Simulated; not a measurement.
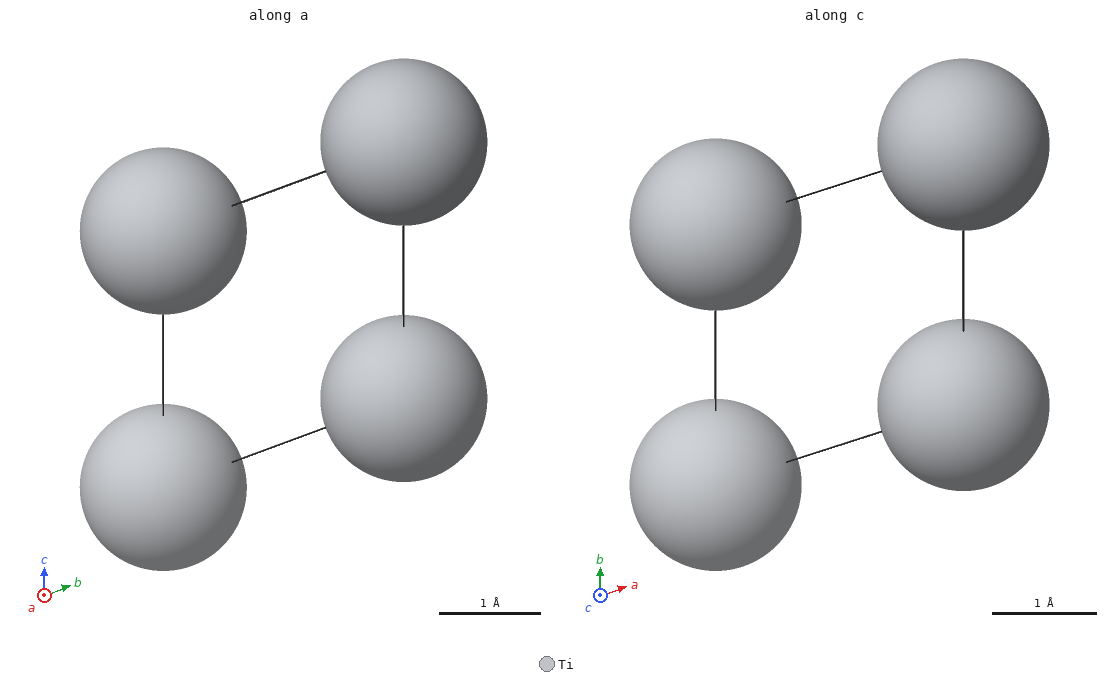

The figure gives a spheres-only picture of the atoms, viewed along the a axis and along the c axis. Lines trace the edges of the simulation cell.

Input for the calculation:
```yaml
crystal:
  lattice:
    - [0.0, 2.0909, 2.03]
    - [2.0909, 0.0, 2.03]
    - [2.0909, 2.0909, 0.0]
  atoms:
    - { symbol: Ti, position: [0.0, 0.0, 0.0] }
basis:
  ecutwfc: 500
kpoints:
  mp_grid: { grid: [20, 20, 20] }
hamiltonian:
  xc: r2scan
scf:
  occupations: { method: gaussian, width: 0.15 }
output:
  forces: true
  stress: true
  eigenvalues: true
```
Run as:
```sh
dft run input.yaml --threads 1 --pin off --max-ram 2560MiB --backend cpu --events-out ev --progress --plain --runs-dir out
```

Theory: DFT r2SCAN, scalar-relativistic, plane waves, PAW. Numerical settings: 500 eV cutoff, a 20×20×20 k-point grid, Gaussian smearing of 0.15 eV, no spin polarisation.

**Classify it as metallic or gapped, with the value.**

A metal: bands cross the Fermi level.

**Under what pressure is the structure?**

The computed pressure is -2.4 GPa (stretched: it would shrink).

The structure was taken from a structure as deposited in the Crystallography Open Database. The cell was then strained or its atoms displaced on purpose. A calculation with the program used it as input.

Run time: the r2SCAN single point behind this took 12 s (wall time) on one thread of Arm Neoverse V2, with a peak memory of 0.47 GiB. The host was shared, so the time is rough. The program was a development build.
